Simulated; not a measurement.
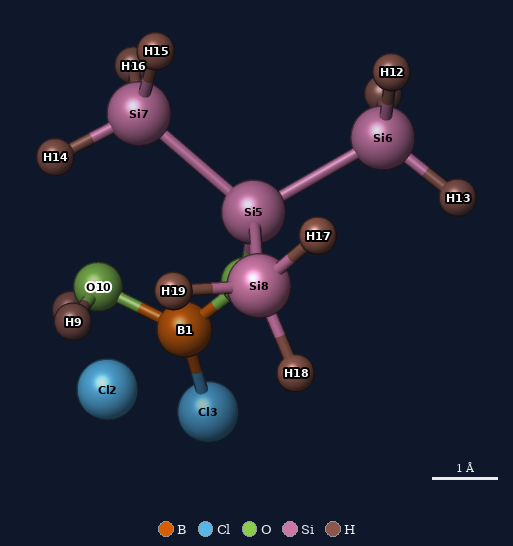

Figure 1. The structure as given in the input (ball-and-stick view, seen at a tilt; atoms are numbered from 1 in the order of the input).

**Run report: BSi4H11Cl2O2, single-point calculation**

BSi4H11Cl2O2, computed with RKS PBE0-D4/def2-TZVPP.

The geometry is a transition state. The reaction was set up to form B1–O10 and Cl2–H9 and to break B1–Cl2 and H9–O10 (atoms counted from 1 in the order of the input); sticks are drawn by distance alone. The geometry comes from this level: PBE0-D4/def2-TZVP.

### The input
```yaml
crystal:
  periodic: [false, false, false]
  atoms:
    - {symbol: B, position_ang: [-1.459652, -1.221652, -1.292695]}
    - {symbol: Cl, position_ang: [-0.082953, -2.974211, -0.510931]}
    - {symbol: Cl, position_ang: [-2.196081, -1.714697, -2.821411]}
    - {symbol: O, position_ang: [-0.715026, -0.128841, -1.189167]}
    - {symbol: Si, position_ang: [0.339830, 0.540267, -0.063854]}
    - {symbol: Si, position_ang: [0.572089, 2.786227, -0.678541]}
    - {symbol: Si, position_ang: [-0.527480, 0.419642, 2.112330]}
    - {symbol: Si, position_ang: [2.432074, -0.524112, -0.149669]}
    - {symbol: H, position_ang: [-1.492241, -2.414919, 0.133288]}
    - {symbol: O, position_ang: [-2.272420, -1.626944, -0.080163]}
    - {symbol: H, position_ang: [-0.746968, 3.474436, -0.694718]}
    - {symbol: H, position_ang: [1.450355, 3.449781, 0.322995]}
    - {symbol: H, position_ang: [1.196011, 2.905917, -2.023373]}
    - {symbol: H, position_ang: [-0.660975, -0.988905, 2.571027]}
    - {symbol: H, position_ang: [0.429008, 1.126540, 3.008785]}
    - {symbol: H, position_ang: [-1.855599, 1.085636, 2.209149]}
    - {symbol: H, position_ang: [3.457415, 0.524488, 0.121950]}
    - {symbol: H, position_ang: [2.664811, -1.078808, -1.508358]}
    - {symbol: H, position_ang: [2.567197, -1.586453, 0.877308]}
    - {symbol: H, position_ang: [-3.099397, -2.053391, -0.344150]}
basis:
  gaussian: {orbitals: def2-TZVPP}
hamiltonian: {xc: pbe0, dispersion: d4}
output: {orbitals: {seedname: orbitals}}
```

Hardware: 4 CPU threads and a GPU, shared host.

Launched with:
```bash
dft run in.yaml --threads 4 --pin off --events-out ev --progress --plain --max-ram 66560MiB --backend cuda --devices 0, --max-vram 37GiB
```

### What the program printed
```
Functional definition: PBE0
  name "PBE0"
  cite "Adamo & Barone, J. Chem. Phys. 110, 6158 (1999) doi:10.1063/1.478522"
  cite "Perdew, Burke & Ernzerhof, Phys. Rev. Lett. 77, 3865 (1996) doi:10.1103/PhysRevLett.77.3865"
  parent pbe
  parameter a = 0.25
  parameter kappa = 0.804
  parameter beta = 0.06672455060314922
  exchange = (1 - a)*pbe_x(kappa = kappa, mu = beta*pi^2/3) + a*exact_x
  correlation = pbe_c(beta = beta)
2934 factors; their error is unknown
mean field evaluation 1: about -61479.7210 eV, gradient 6.4e1 eV
mean field evaluation 2: about -61468.2423 eV, gradient 1.0e2 eV
mean field evaluation 4: about -61486.3916 eV, gradient 5.3e0 eV
mean field evaluation 8: about -61486.4370 eV, gradient 3.8e-1 eV
mean field evaluation 16: about -61486.5751 eV, gradient 3.3e-4 eV
mean field -61486.57506165 eV, -2259.5899564180 hartree, gradient 3.7e-5 eV, S^2 0.000000; 0 other end points of the search recorded, 0 dependent functions left out
reference -61486.57511244 eV, -2259.5899582847 hartree; 61, 61 occupied and 438, 438 virtual orbitals, 2934 factors
Total energy: -61487.24165634 eV, -2259.6144533212 hartree
```

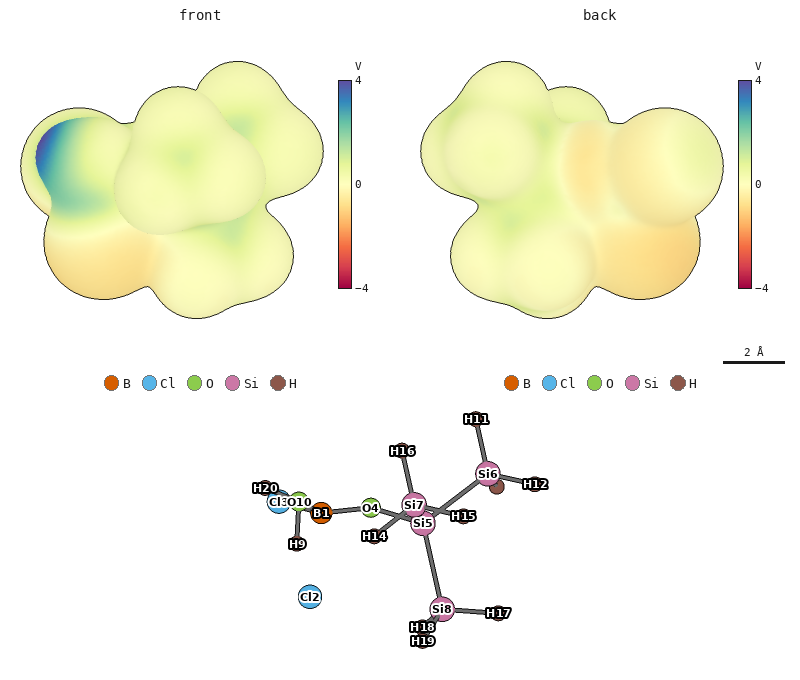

Figure 2. The electrostatic potential painted on the density surface at 0.002 e/bohr³, seen at a tilt and from behind; the colour scale runs from red (negative) to blue (positive). The bare structure is drawn below in the same view. A positive charge is drawn to the negative regions and a negative charge to the positive ones.

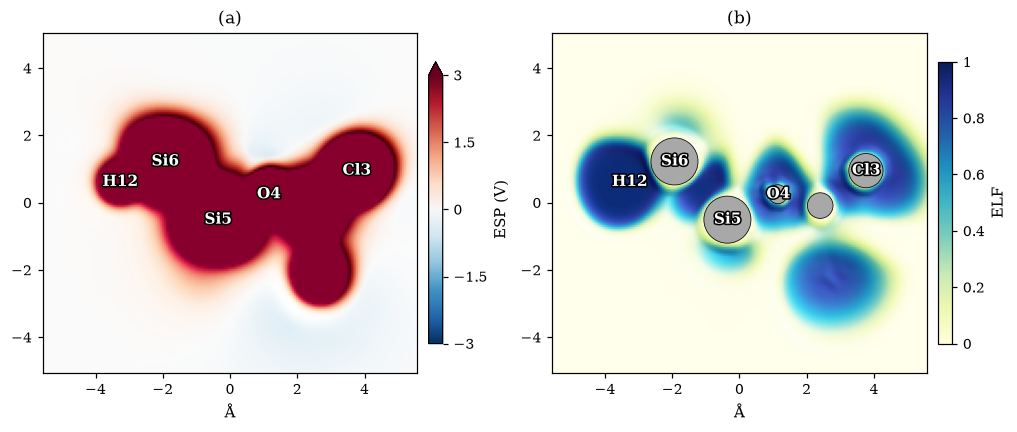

Figure 3. (a) electrostatic potential; (b) electron localisation function on the plane of atoms O4, Si5 and Si6. Grey discs, where drawn, cover atomic cores. The section cuts through Cl, O, Si and H sites. Si–O (1.68 Å): the ELF peaks at about 0.85 between the atoms (a polar covalent bond). Si–Si (2.34 Å): the ELF peaks at about 1 between the atoms, which marks a covalent bond.

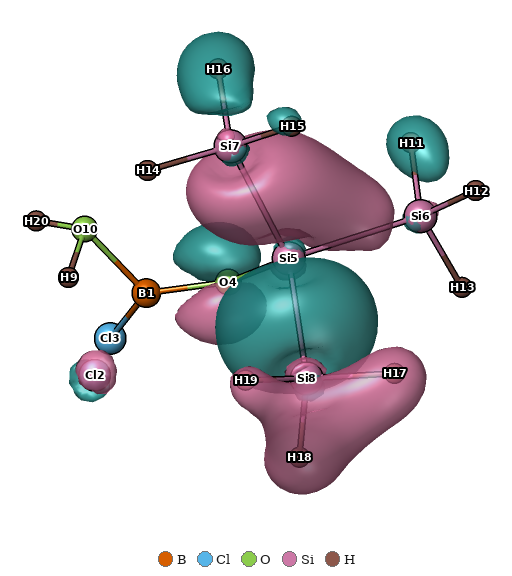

Figure 4. The HOMO at ±0.1 Å⁻³ᐟ² (teal and pink are the two phases), seen at a tilt. It lies mainly on Si5 (30 %), Si8 (25 %) and Si7 (15 %). Its energy is −7.71 eV.

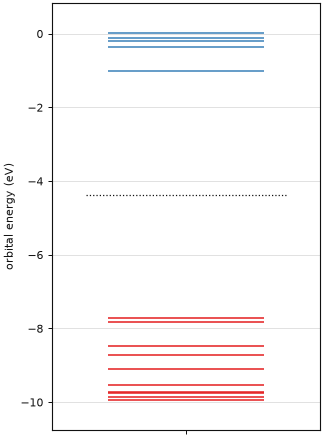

Figure 5. Orbital energies near the frontier; the dotted line parts filled from empty levels, and levels within 0.02 eV of each other stand side by side. Highest filled −7.71 eV, lowest empty −1.02 eV, 6.69 eV apart.

### Results in brief

| quantity | value |
| --- | --- |
| outcome | converged |
| total energy | −61487.2417 eV |
| mean-field energy | −61486.5751 eV |
| dispersion energy | −0.6665 eV |
| SCF solution under orbital rotations | stable |
| HOMO | −7.71 eV |
| LUMO | −1.02 eV |
| wall time | 6.5 s (CPU time 7.6 s) |
| peak memory | 1.1 GiB |

Hardware: one NVIDIA H100 GPU, with 4 threads of AMD EPYC 7R13. The machine and GPU were shared with other jobs. The program was a development build.
